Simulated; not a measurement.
**Li3Sb: bonding charge in real space**

For Li3Sb at its listed geometry, this session asks how the density differs from that of free atoms, which states sit where, how expansion changes the bonding charge, how the functional moves the density, where a hole goes and where an added electron goes.

Program: an electronic-structure code. Level of theory: DFT PBE, scalar-relativistic, plane waves, PAW. These are calculated values, not measurements.

### 1 The structure to begin with

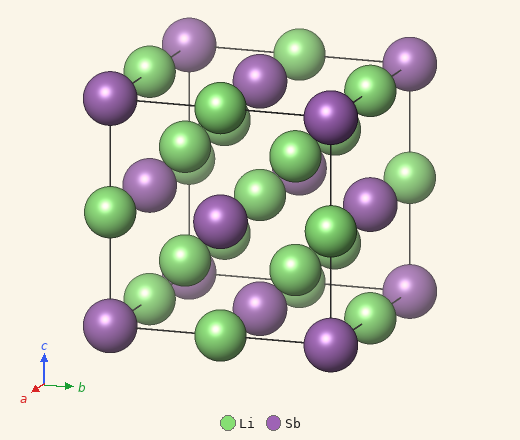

Start, viewed slightly off an axis; lithium green, antimony purple. Atoms on the faces are drawn again on the opposite ones. The cell drawn here is the conventional one.

Structure file:

```
CELL_PARAMETERS angstrom
0.00000 3.28650 3.28650
3.28650 0.00000 3.28650
3.28650 3.28650 0.00000
ATOMIC_POSITIONS crystal
Li 0.25000 0.25000 0.25000
Li 0.75000 0.75000 0.75000
Li 0.50000 0.50000 0.50000
Sb 0.00000 0.00000 0.00000
```

The structure comes from the Crystallography Open Database.

### 2 Self-consistent density

input.yaml

```yaml
crystal:
  lattice:
    - [0.0, 3.2865, 3.2865]
    - [3.2865, 0.0, 3.2865]
    - [3.2865, 3.2865, 0.0]
  atoms:
    - { symbol: Li, position: [0.25, 0.25, 0.25] }
    - { symbol: Li, position: [0.75, 0.75, 0.75] }
    - { symbol: Li, position: [0.5, 0.5, 0.5] }
    - { symbol: Sb, position: [0.0, 0.0, 0.0] }
basis:
  ecutwfc: 420
  fft_grid_basis: typed
kpoints:
  mp_grid: { grid: [10, 10, 10] }
hamiltonian:
  xc: pbe
  pseudopotentials: { kind: paw }
scf:
  occupations: { method: gaussian, width: 0.05 }
output:
  forces: true
  stress: true
  eigenvalues: true
  bader: true
  write_density: true
  volumetric_format: npy
  elf: true
```

Launch:

```sh
$ dft run input.yaml --threads 1 --pin off --max-ram 2560MiB --backend cpu --events-out ev --progress --plain --runs-dir out
```

The program printed, cut to the lines that bear on the results:

```text
Warning: RAYON_NUM_THREADS=1 ignored (pool sized by the plan → 1); use --threads N
[...]
Pseudopotentials: kind: paw
Pseudopotential: Li, paw, valence charge 3, recommended cutoff 420 eV (normal), Li.paw
Pseudopotential: Sb, paw, valence charge 15, recommended cutoff 420 eV (normal), Sb.paw
Functional definition: PBE
[...]
Crystal: 4 atoms, lattice volume = 70.996 Å³
Basis set: ecut = 420 eV, 1411 PW (Γ), exchange–correlation on 64×64×64 points (8 copies of the dense FFT grid, shifted against one another)
Bands: 16, of which v1, the nominal top of the filled ones, is band 12 counted from 1 (11 counted from 0)
Symmetry: 48 space group operations
Space group: Fm-3m (ITA 225), of the structure as read, at distance tolerance 4.1e-5 Å
k-points: 47 of 1000
[...]
SCF iter   1: F=—  HF=-7101.126726 eV  |F-HF|=—  |Δ(HF+E_count)|=         —  Δρ=2.55e-3  dr2=1.08e-2  ethr=1.77e-3  ⟨swp⟩=6.1  Hψ=3882  notcnv=0
[...]
SCF iter   6: F=-7101.122167 eV  HF=-7101.122167 eV  |F-HF|=4.87e-8  |Δ(HF+E_count)|=   2.58e-6  Δρ=5.53e-6  dr2=4.14e-8  ethr=4.17e-10  ⟨swp⟩=4.2  Hψ=3097  notcnv=0
[...]
SCF converged after 6 iterations
Free energy (F): -7101.122167 eV
[...]
E sigma→0 (E₀):  -7101.122167 eV
Fermi energy:    5.813075 eV
[...]
--- Forces (eV/Å), atoms counted from 1 ---
  atom   1  Li    -0.00000000     0.00000000    -0.00000000
  atom   2  Li    -0.00000000     0.00000000     0.00000000
  atom   3  Li     0.00000000     0.00000000     0.00000000
  atom   4  Sb    -0.00000000     0.00000000     0.00000000
[...]
--- Stress (GPa, compression-positive) ---
       -0.333882      -0.000000      -0.000000
        0.000000      -0.333882       0.000000
        0.000000      -0.000000      -0.333882
  P = ⅓ Tr σ = -0.3339 GPa (-3.339 kbar)
--- Band table (eV; the first three rows and the last of 47) ---
  k-point 0: bands = ["-41.4731", "-40.5994", "-40.5911", "-22.4141", "-22.4141", "-22.4141", "-22.4028", "-22.4028", "-3.8051", "5.4553", "5.4553", "5.4553", "7.6798", "8.4434", "8.4434", "8.4434"]
[...]
--- Bader charges: 4 sites ---
  site symbol  charge [e]  shift [e]
     0     Li      0.8321     0.0005
     1     Li      0.8321     0.0005
     2     Li      0.8516     0.0002
     3     Sb     -2.5158     0.0011
  estimated error of the sums over rays = 7.7e-5 e
```

Wall time 40 s (1 thread of Arm Neoverse N1, shared host); peak memory 0.35 GiB.

### 3 The fields of the base run

Axes a, b and c in the maps are those of this run's conventional cell (a, b, c = 6.573, 6.573, 6.573 Å).

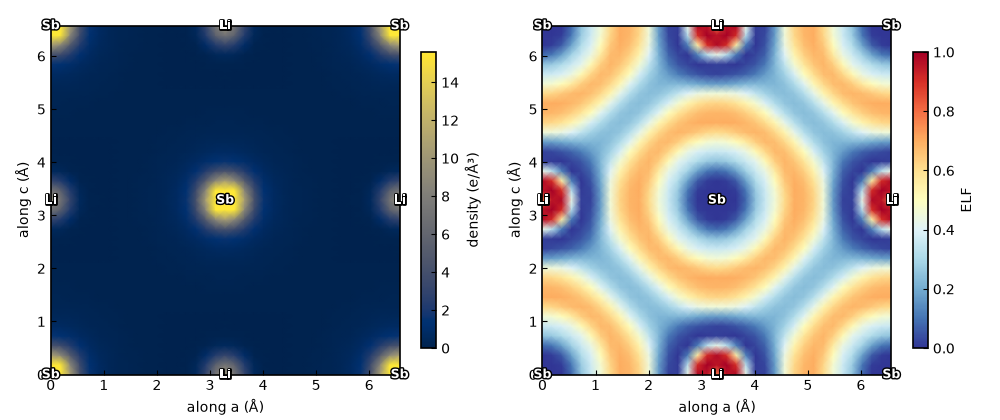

Density (left) and ELF (right) in a lattice plane of the grid's cell (edges 6.57 and 6.57 Å, at 0.000 of the third edge), which holds Li and Sb. Only atoms in the plane are labelled; the density scale stops at 15.59 e/Å³. Both are smooth fields of the valence electrons: close to the nuclei they are not physical.

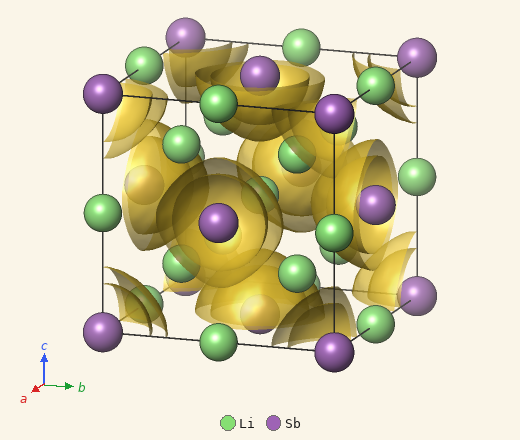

Surface of ELF = 0.64, drawn in one cell.

The highest ELF values outside the cores: 0.70 on the Li–Sb line, 1.4 Å from Li; 0.69 beside Sb, off the lines to its neighbours, 1.5 Å from Sb.

The reference for the deformation density is the superposition of neutral spherical atoms (taken from a run stopped after its first cycle, not shown).

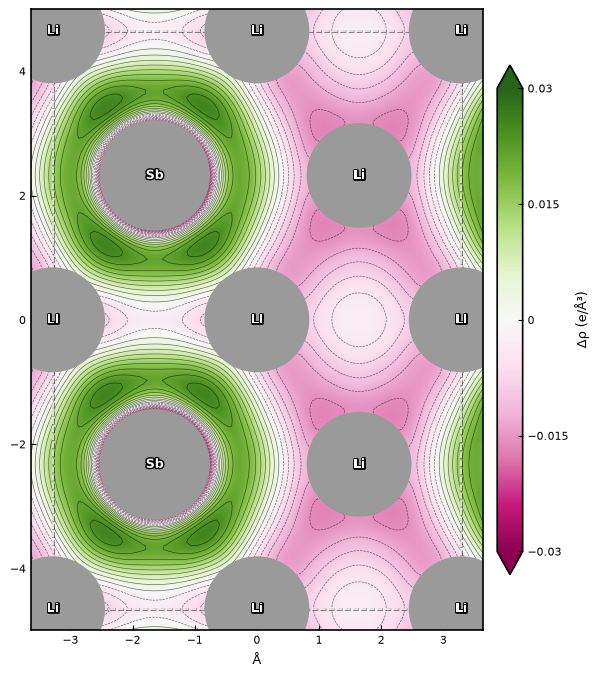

Bonding charge density, ρ(crystal) − Σ ρ(neutral atoms): a map on the (110) plane of the conventional cell, with grey discs over the atomic cores.

**What does the deformation density say about the bonding?**

Li–Li (2.85 Å): Δρ is −0.02 e/Å³ at the midpoint.
Li–Sb (2.85 Å): Δρ is +0.03 e/Å³ at the midpoint.
Outside the cores the largest gain is 0.03 e/Å³, 1.3 Å from an Sb nucleus, and the largest loss 0.02 e/Å³, at the edge of the Sb core regions.
The rearranged charge, half the integral of |Δρ|, is about 0.10 e an atom.
Bader charges: Li +0.84 and Sb −2.52 e.

**Does the calculation give a gap?**

It is gapped, with a Kohn–Sham gap of 0.71 eV on the k-point mesh.

### 4 Densities by energy window

The windows are set from the levels of the base run, in eV from its Fermi level.

input.yaml, as its differences from that of step 2:

```diff
@@ -20,9 +20,27 @@
   occupations: { method: gaussian, width: 0.05 }
+  n_extra_bands: 6
 output:
   forces: true
-  stress: true
+  stress: false
   eigenvalues: true
-  bader: true
-  write_density: true
+  bader: false
+  write_density: false
   volumetric_format: npy
-  elf: true
+  band_densities:
+    - { e_range: [-0.96, -0.35] }
+    - { e_range: [0.34, 0.95] }
+    - { e_range: [-4.16, -2.88] }
+    - { e_range: [-2.88, -1.62] }
+    - { e_range: [-4.17, -0.33] }
+    - { e_range: [-9.65, -8.65] }
+  dos:
+    e_range: [-30, 8]
+    de: 0.02
+    method: { smearing: { sigma: 0.03, scheme: gaussian } }
+    projected: { site_lists: { Li: [Li], Sb: [Sb] } }
+checkpoint:
+  read: start.run
+  write: ck
+  compress: false
+  write_wavefunctions: false
+  write_every: 100000
```

Launch:

```sh
$ dft run input.yaml --threads 1 --pin off --max-ram 2560MiB --backend cpu --events-out ev --progress --plain --runs-dir out
```

The program printed, cut to the lines that bear on the results:

```text
Warning: RAYON_NUM_THREADS=1 ignored (pool sized by the plan → 1); use --threads N
scf.n_extra_bands = 6 over 12 filled bands (N_el = 24.0): the run solves 18 bands
[...]
[... 4 set-up lines as earlier in the session ...]
[...]
Crystal: 4 atoms, lattice volume = 70.996 Å³
Basis set: ecut = 420 eV, 1411 PW (Γ), exchange–correlation on 64×64×64 points (8 copies of the dense FFT grid, shifted against one another)
Bands: 18, of which v1, the nominal top of the filled ones, is band 12 counted from 1 (11 counted from 0)
[... 2 set-up lines as earlier in the session ...]
k-points: 47 of 1000
[...]
  atom   3  Li     0.00000000     0.00000000    -0.00000000
  atom   4  Sb     0.00000000    -0.00000000     0.00000000
[...]
--- Band table (eV; the first three rows and the last of 47) ---
  k-point 0: bands = ["-41.4730", "-40.5993", "-40.5911", "-22.4146", "-22.4146", "-22.4146", "-22.4033", "-22.4033", "-3.8052", "5.4552", "5.4552", "5.4552", "7.6798", "8.4434", "8.4434", "8.4434", "10.4372", "10.4372"]
[...]
--- Band densities, each state counted as filled ---
  window                                       electrons  max residual (eV)  cut levels
  e_range: [-0.96, -0.35]                       0.458000             9.1e-7           0
  e_range: [0.34, 0.95]                         0.138000             1.1e-4           0
  e_range: [-4.16, -2.88]                       2.026000             7.7e-7           0
  e_range: [-2.88, -1.62]                       2.500000             8.4e-7           0
  e_range: [-4.17, -0.33]                       6.000000             9.1e-7           0
  e_range: [-9.65, -8.65]                       2.000000             2.3e-6           0
```

Wall time 7.1 s (1 thread of Arm Neoverse N1, shared host); peak memory 0.34 GiB.

```
window (eV from the valence-band maximum)                               what it holds  electrons a cell          main Löwdin character
                          −9.3 to −8.3 eV                   a separate group of bands              2.00  Sb 5s (75 %) and Li 2s (20 %)
                           −3.8 to 0.0 eV                the whole upper valence band              6.00  Sb 5p (80 %) and Li 2s (15 %)
                          −3.8 to −2.5 eV   the lower third of the upper valence band              2.03  Sb 5p (65 %) and Li 2s (30 %)
                          −2.5 to −1.3 eV  the middle third of the upper valence band              2.50  Sb 5p (85 %) and Li 2s (10 %)
                           −0.6 to 0.0 eV                 the top of the valence band              0.46              Sb 5p (over 95 %)
                          +0.7 to +1.3 eV           the bottom of the conduction band              0.14                   Li 2s (85 %)
```

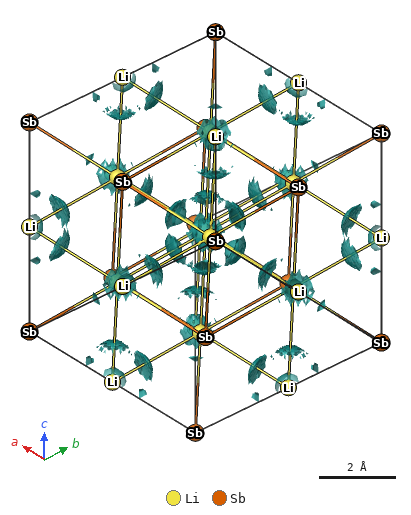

Density of the Kohn–Sham states from +0.7 to +1.3 eV about the valence-band maximum (the bottom of the conduction band), scaled to one electron a cell: teal surface at 0.03 1/Å³, in the conventional cell seen at an oblique angle.

**Which atoms and orbitals make up these states?**

Projected on a minimal set of atomic orbitals (Löwdin), they are Li 2s (85 %). In space (atomic cells sized by Bader volumes) the density divides as Sb about 80 % and Li about 20 %. The two measures cut space differently, so they differ for states that reach between the atoms. It nearly vanishes midway along Li–Sb contacts.

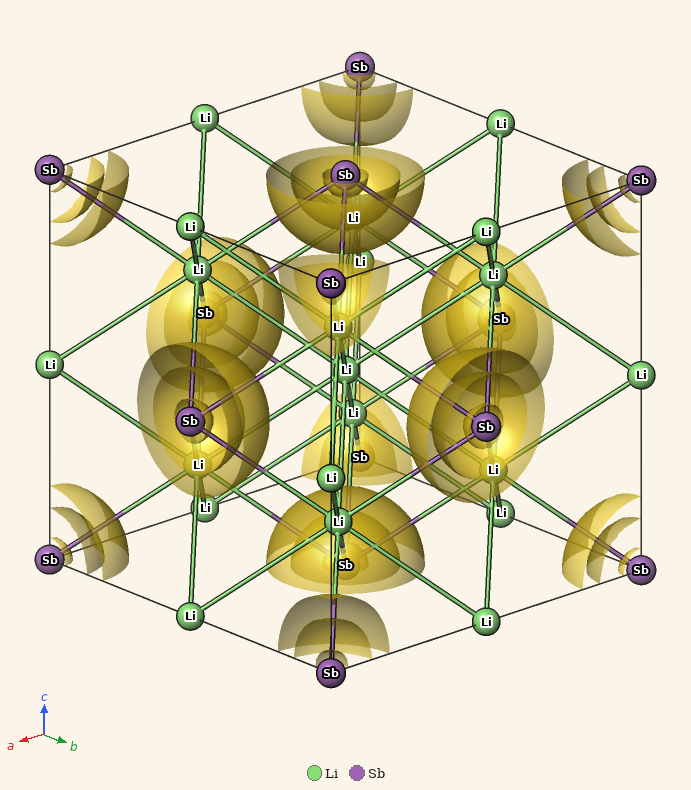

Density of the Kohn–Sham states from −2.5 to −1.3 eV about the valence-band maximum (the middle third of the upper valence band), scaled to one electron a cell: yellow surface at 0.03 1/Å³, in the conventional cell seen at an oblique angle.

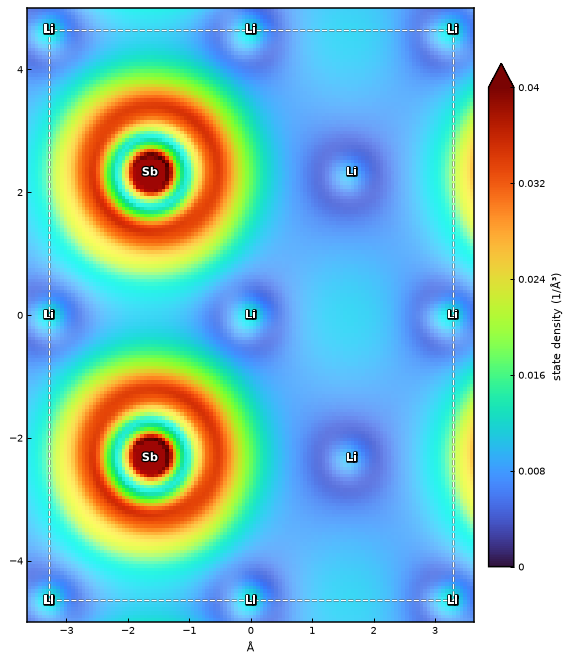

Also shown: a map on the (101) plane of the conventional cell.

**Describe these states.**

- Löwdin projections on the PAW files' atomic orbitals give Sb 5p (85 %) and Li 2s (10 %).
- In space (atomic cells sized by Bader volumes) the density divides as Sb about 90 % and Li about 10 %.

### 5 The cell at 112 % of its volume

Fractional coordinates and the k mesh are kept.

input.yaml, as its differences from that of step 2:

```diff
@@ -2,5 +2,5 @@
   lattice:
-    - [0.0, 3.2865, 3.2865]
-    - [3.2865, 0.0, 3.2865]
-    - [3.2865, 3.2865, 0.0]
+    - [0.0, 3.4130263731, 3.4130263731]
+    - [3.4130263731, 0.0, 3.4130263731]
+    - [3.4130263731, 3.4130263731, 0.0]
   atoms:
```

Launch:

```sh
$ dft run input.yaml --threads 1 --pin off --max-ram 2560MiB --backend cpu --events-out ev --progress --plain --runs-dir out
```

The program printed, cut to the lines that bear on the results:

```text
Warning: RAYON_NUM_THREADS=1 ignored (pool sized by the plan → 1); use --threads N
[...]
[... 4 set-up lines as earlier in the session ...]
[...]
Crystal: 4 atoms, lattice volume = 79.515 Å³
Basis set: ecut = 420 eV, 1471 PW (Γ), exchange–correlation on 72×72×72 points (8 copies of the dense FFT grid, shifted against one another)
Bands: 16, of which v1, the nominal top of the filled ones, is band 12 counted from 1 (11 counted from 0)
[... 1 set-up line as earlier in the session ...]
Space group: Fm-3m (ITA 225), of the structure as read, at distance tolerance 4.3e-5 Å
k-points: 47 of 1000
[...]
SCF iter   1: F=—  HF=-7101.024646 eV  |F-HF|=—  |Δ(HF+E_count)|=         —  Δρ=1.87e-3  dr2=6.66e-3  ethr=1.77e-3  ⟨swp⟩=6.1  Hψ=3820  notcnv=0
[...]
E sigma→0 (E₀):  -7101.021862 eV
Fermi energy:    4.847071 eV
[...]
--- Forces (eV/Å), atoms counted from 1 ---
  atom   1  Li    -0.00000000    -0.00000000     0.00000000
  atom   2  Li     0.00000000     0.00000000    -0.00000000
  atom   3  Li     0.00000000    -0.00000000    -0.00000000
  atom   4  Sb    -0.00000000    -0.00000000    -0.00000000
[...]
--- Stress (GPa, compression-positive) ---
       -3.165456      -0.000000      -0.000000
       -0.000000      -3.165456      -0.000000
       -0.000000      -0.000000      -3.165456
  P = ⅓ Tr σ = -3.1655 GPa (-31.655 kbar)
--- Band table (eV; the first three rows and the last of 47) ---
  k-point 0: bands = ["-42.5640", "-41.6726", "-41.6676", "-23.2862", "-23.2862", "-23.2862", "-23.2777", "-23.2777", "-4.3710", "4.5176", "4.5176", "4.5176", "6.1053", "7.5066", "7.5066", "7.5066"]
[...]
--- Bader charges: 4 sites ---
  site symbol  charge [e]  shift [e]
     0     Li      0.8419     0.0005
     1     Li      0.8419     0.0005
     2     Li      0.8580     0.0001
     3     Sb     -2.5418     0.0010
  estimated error of the sums over rays = 5.7e-5 e
```

It took 40 s on 1 thread of Arm Neoverse N1, shared host; peak memory 0.36 GiB.

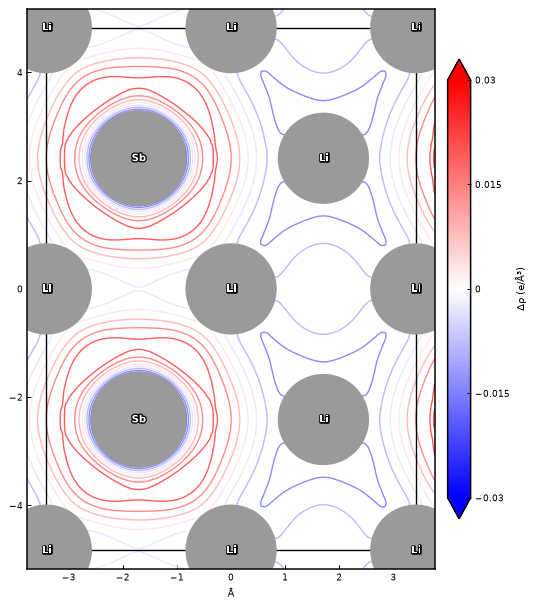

Bonding charge density, ρ(crystal) − Σ ρ(neutral atoms): a map on the (110) plane of the conventional cell, with grey discs over the atomic cores.

**Describe the bonding charge.**

Li–Li (2.96 Å): Δρ is −0.01 e/Å³ at the midpoint.
Li–Sb (2.96 Å): Δρ is +0.02 e/Å³ at the midpoint.
Outside the cores the largest gain is 0.02 e/Å³, 1.4 Å from an Sb nucleus, and the largest loss 0.02 e/Å³, at the edge of the Sb core regions.
The rearranged charge, half the integral of |Δρ|, is about 0.10 e an atom.
Bader charges: Li +0.85 and Sb −2.54 e.

**Metal or insulator at this level?**

It is gapped, with a Kohn–Sham gap of 0.66 eV on the k-point mesh.

### 6 The same cell with PBEsol

input.yaml, as its differences from that of step 2:

```diff
@@ -16,3 +16,3 @@
 hamiltonian:
-  xc: pbe
+  xc: pbesol
   pseudopotentials: { kind: paw }
@@ -27,2 +27 @@
   volumetric_format: npy
-  elf: true
```

Launch:

```sh
$ dft run input.yaml --threads 1 --pin off --max-ram 2560MiB --backend cpu --events-out ev --progress --plain --runs-dir out
```

The program printed, cut to the lines that bear on the results:

```text
Warning: RAYON_NUM_THREADS=1 ignored (pool sized by the plan → 1); use --threads N
[...]
[... 3 set-up lines as earlier in the session ...]
Functional definition: PBEsol
[...]
Crystal: 4 atoms, lattice volume = 70.996 Å³
Basis set: ecut = 420 eV, 1411 PW (Γ), exchange–correlation on 64×64×64 points (8 copies of the dense FFT grid, shifted against one another)
Bands: 16, of which v1, the nominal top of the filled ones, is band 12 counted from 1 (11 counted from 0)
[... 2 set-up lines as earlier in the session ...]
k-points: 47 of 1000
[...]
SCF iter   1: F=—  HF=-7019.695226 eV  |F-HF|=—  |Δ(HF+E_count)|=         —  Δρ=3.34e-3  dr2=1.02e-2  ethr=1.77e-3  ⟨swp⟩=6.1  Hψ=3884  notcnv=0
[...]
E sigma→0 (E₀):  -7019.690028 eV
Fermi energy:    5.728180 eV
[...]
--- Forces (eV/Å), atoms counted from 1 ---
  atom   1  Li    -0.00000000    -0.00000000     0.00000000
  atom   2  Li    -0.00000000     0.00000000    -0.00000000
  atom   3  Li     0.00000000     0.00000000     0.00000000
  atom   4  Sb    -0.00000000     0.00000000    -0.00000000
[...]
--- Stress (GPa, compression-positive) ---
       -1.229948      -0.000000       0.000000
        0.000000      -1.229948       0.000000
        0.000000      -0.000000      -1.229948
  P = ⅓ Tr σ = -1.2299 GPa (-12.299 kbar)
--- Band table (eV; the first three rows and the last of 47) ---
  k-point 0: bands = ["-40.9073", "-40.0401", "-40.0312", "-22.4358", "-22.4358", "-22.4358", "-22.4245", "-22.4245", "-3.9075", "5.3733", "5.3733", "5.3733", "7.5669", "8.3533", "8.3533", "8.3533"]
[...]
--- Bader charges: 4 sites ---
  site symbol  charge [e]  shift [e]
     0     Li      0.8319     0.0006
     1     Li      0.8319     0.0006
     2     Li      0.8535     0.0002
     3     Sb     -2.5173     0.0013
  estimated error of the sums over rays = 7.2e-5 e
```

Wall time 38 s (1 thread of Arm Neoverse N1, shared host); peak memory 0.34 GiB.

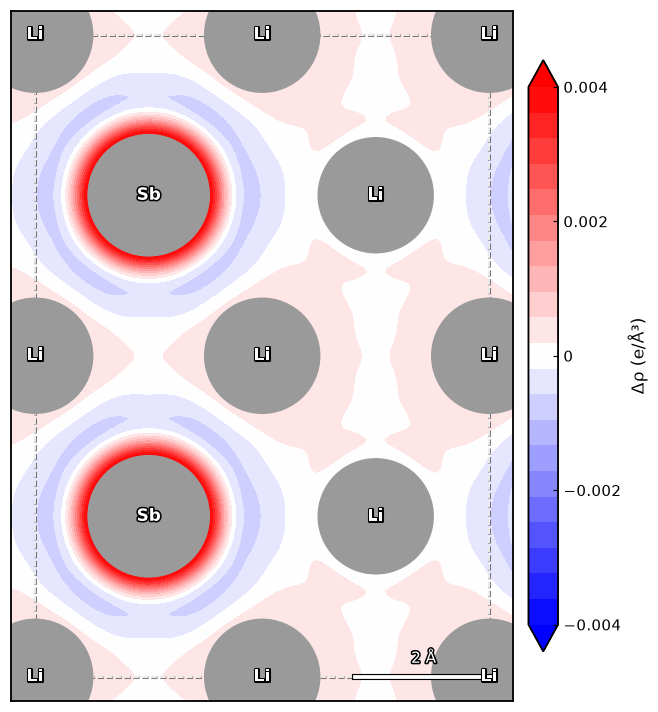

Li3Sb: difference of two self-consistent densities at the same geometry, ρ(PBEsol) − ρ(PBE), on the (110) plane of the conventional cell. Grey discs cover the cores, where the PAW densities can't be compared.

Both runs: unnamed code, plane waves and PAW, same cutoff and k-points.

**How does the change of level move the electrons?**

- PBEsol has more density at the edge of the Sb core regions (up to 0.004 e/Å³) and less 1.4 Å from a Li nucleus (by 0.0007 e/Å³).
- Bader charges are Li +0.84 and Sb −2.52 e with PBE and Li +0.84 and Sb −2.52 e with PBEsol.
- The gap on the mesh is 0.71 eV with PBE and 0.71 eV with PBEsol.

(Continued in part 2 of 2.)
